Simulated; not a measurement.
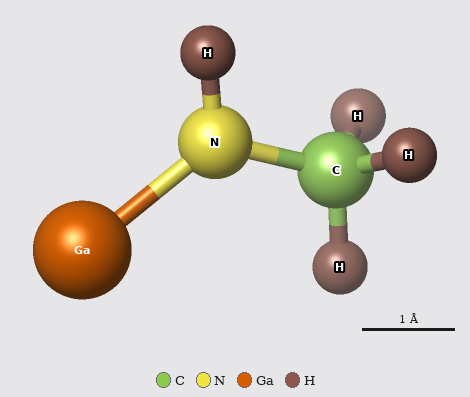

**Figure 1.** The structure as given in the input (ball-and-stick view, seen at a tilt). Sticks mark near contacts. Bond lengths as drawn: C–H 1.10 Å, C–N 1.45 Å, Ga–N 1.87 Å and H–N 1.01 Å.

# Single-point calculation of CH₄GaN (charge −1)

CH₄GaN, charge −1, multiplicity 2, computed with UKS B3LYP/cc-pVTZ.

The geometry comes from this level: PBE0-D4/def2-TZVP. Figures and captions count atoms from 1; the log counts them from 0 in places.

**Input**
```yaml
crystal:
  periodic: [false, false, false]
  atoms:
    - {symbol: C, position_ang: [-0.145759, 0.098597, -0.645475]}
    - {symbol: N, position_ang: [0.068204, 0.002169, 0.781721]}
    - {symbol: Ga, position_ang: [1.213727, -1.180542, 1.674905]}
    - {symbol: H, position_ang: [-1.185434, -0.101844, -0.934408]}
    - {symbol: H, position_ang: [0.126902, 1.081252, -1.051216]}
    - {symbol: H, position_ang: [-0.489516, 0.671726, 1.296066]}
    - {symbol: H, position_ang: [0.473075, -0.639358, -1.167293]}
basis:
  gaussian: {orbitals: cc-pVTZ}
total_charge: -1
magnetization: {spin_polarized: true, initial_magnetization: 1}
hamiltonian: {xc: {name: B3LYP}}
scf: {lower_state_search: light}
output: {forces: true}
```

Launched with:
```bash
dft run in.yaml --threads 2 --pin off --events-out ev --progress --plain --max-ram 4352MiB
```

**The program's output**
```
Functional definition: B3LYP
  name "B3LYP"
  cite "Stephens, Devlin, Chabalowski & Frisch, J. Phys. Chem. 98, 11623 (1994) doi:10.1021/j100096a001"
  cite "Becke, Phys. Rev. A 38, 3098 (1988) doi:10.1103/PhysRevA.38.3098"
  cite "Lee, Yang & Parr, Phys. Rev. B 37, 785 (1988) doi:10.1103/PhysRevB.37.785"
  cite "Vosko, Wilk & Nusair, Can. J. Phys. 58, 1200 (1980) doi:10.1139/p80-159"
  parameter a0 = 0.2
  parameter ax = 0.72
  parameter ac = 0.81
  exchange = (1 - a0 - ax)*slater_x + ax*b88_x + a0*exact_x
  correlation = (1 - ac)*vwn_rpa_c + ac*lyp_c
971 factors; their error is unknown
mean field evaluation 1: about -54971.4913 eV, gradient 2.1e1 eV
mean field evaluation 2: about -54969.3821 eV, gradient 3.1e1 eV
mean field evaluation 4: about -54973.2340 eV, gradient 1.3e0 eV
mean field evaluation 8: about -54973.3900 eV, gradient 3.2e-2 eV
mean field evaluation 16: about -54973.3900 eV, gradient 3.8e-5 eV
mean field -54973.38998484 eV, -2020.2348196407 hartree, gradient 1.3e-5 eV, S^2 0.753575; 3 other end points of the search recorded, 0 dependent functions left out
the calculation of the forces begins
reference -54973.39020978 eV, -2020.2348279073 hartree; 25, 24 occupied and 134, 135 virtual orbitals, 971 factors
Total energy: -54973.39020978 eV, -2020.2348279073 hartree
Atom 0 at    -0.145759     0.098597    -0.645475 Å, force    -0.027200     0.048677     0.187627 eV/Å
Atom 1 at     0.068204     0.002169     0.781721 Å, force    -0.459228     0.454839    -0.554229 eV/Å
Atom 2 at     1.213727    -1.180542     1.674905 Å, force     0.702293    -0.714500     0.654688 eV/Å
Atom 3 at    -1.185434    -0.101844    -0.934408 Å, force    -0.217662     0.032723    -0.188095 eV/Å
Atom 4 at     0.126902     1.081252    -1.051216 Å, force    -0.029332     0.202501    -0.204830 eV/Å
Atom 5 at    -0.489516     0.671726     1.296066 Å, force    -0.013897     0.013085    -0.023316 eV/Å
Atom 6 at     0.473075    -0.639358    -1.167293 Å, force     0.045026    -0.037326     0.128155 eV/Å
Dipole moment:    -0.437390     0.444775    -0.409983 e Å
```

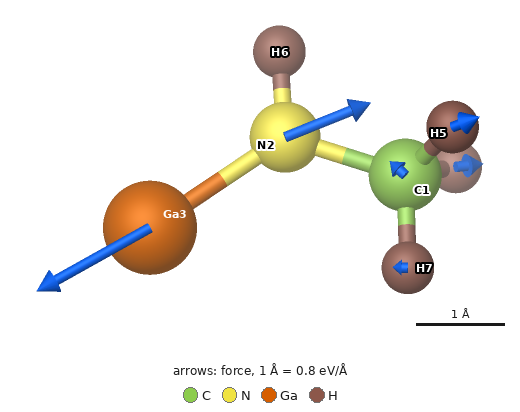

**Figure 2.** Forces on the atoms as blue arrows (ball-and-stick view, seen at a tilt; atoms are numbered from 1 in the order of the input); the smallest are left out. The largest act on Ga3 (1.20 eV/Å); N2 (0.85 eV/Å). The geometry is not a stationary point of this energy.

**Key numbers**

```csv
quantity,value
outcome,converged
total energy,−54973.3902 eV
⟨S²⟩,0.754
SCF solution under orbital rotations,stable
largest force (length of the vector),1.197 eV/Å
hardware,"2 threads of AMD EPYC, 23 GiB of memory available, shared host"
wall time,6.5 s (CPU time 12 s)
peak memory,0.43 GiB
```
